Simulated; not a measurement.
# Simulated emission lines of GeSe bilayer

GeSe bilayer, a = 3.820 Å and b = 4.380 Å in the plane. Calculated with the PBEsol functional (a plane-wave cutoff of 420 eV and 8 × 6 × 1 k-points). Each emission line was made from the density of states around the emitting atom, broadened by 0.2 eV (Gaussian, full width) and by the core hole's lifetime, without transition matrix elements; energies count from the valence-band top, not from the core level.

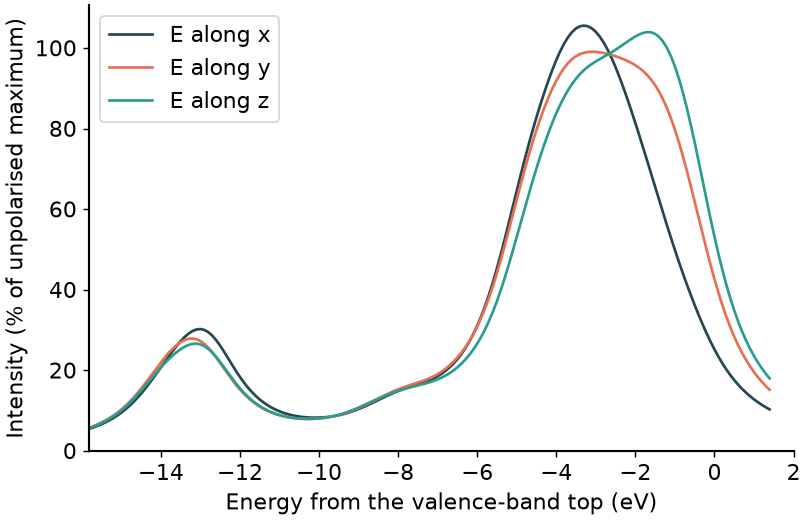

Peaks of over 60 % of a curve's maximum lie at −3.3 eV with E along x; −3.1 eV with E along y; −1.7 eV with E along z. The Ge K-beta valence line shows p states of Ge, and light polarised along an axis picks the p orbitals that point along it. The difference between the curves is the anisotropy of these orbitals in the crystal.

The run (SCF, states at listed k-points, fields at the nuclei and DOS, PBEsol, GeSe, 8 atoms, k-mesh 8×6×1, cutoff 420 eV) took 23 s on 4 threads of Arm Neoverse V2, shared host.
